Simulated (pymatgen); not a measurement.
# X-ray and neutron powder patterns of Al₂O₃

Al₂O₃, orthorhombic, space group Pnnm (No. 58), with a = 4.614 Å, b = 9.563 Å and c = 3.120 Å (computed by DFT). The two patterns below are simulations from the same structure, for Cu Kα₁ radiation (1.5406 Å) and neutrons of 1.5402 Å (without magnetic scattering). The axis Q = 4π sin θ/λ doesn’t depend on the wavelength, so lines of the same planes stand at the same place.

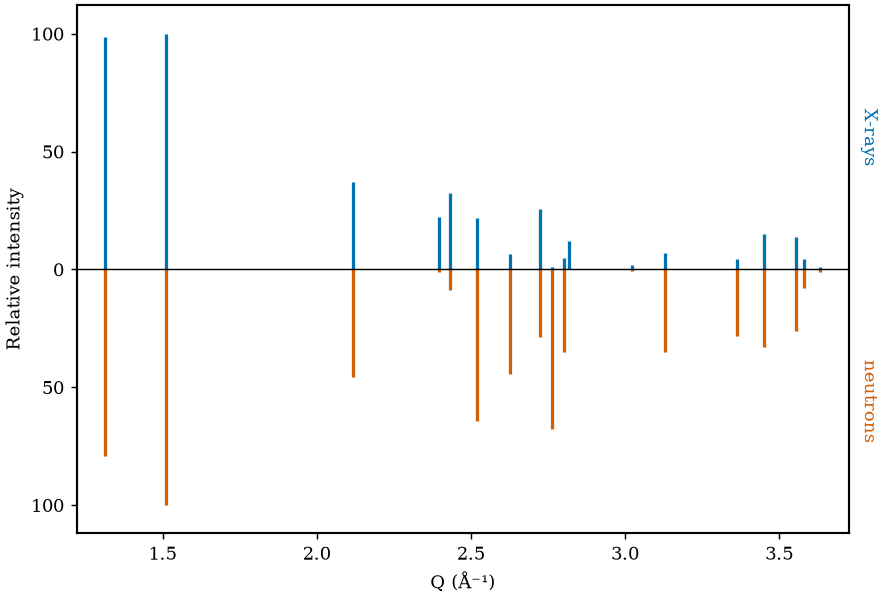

(110), at d = 4.155 Å, is the strongest line with both in the range shown. (121) goes from 1 % with X-rays to 68 % with neutrons. X-rays scatter from electrons, so Al with 13 of them outweighs O with 8, and the atoms' scattering falls off towards high Q. Neutrons scatter from nuclei, without such a fall-off, and with scattering lengths that have nothing to do with the number of electrons: 3.4 fm for Al and 5.8 fm for O. The X-ray pattern was computed with the atoms at rest, the neutron pattern with B factors of 1.4 to 1.6 Å². Both patterns are scaled to their strongest line in the range shown; lines under about 0.5 % are missing. This is not the usual form of Al₂O₃, which has the space group R3̄c.

Wall times of the underlying runs (pymatgen, Al2O3), all on 1 thread of Arm Neoverse N1, shared host:

| run | wall time |
| --- | --- |
| X-ray powder pattern | 2.4 s |
| neutron powder pattern | 2.5 s |
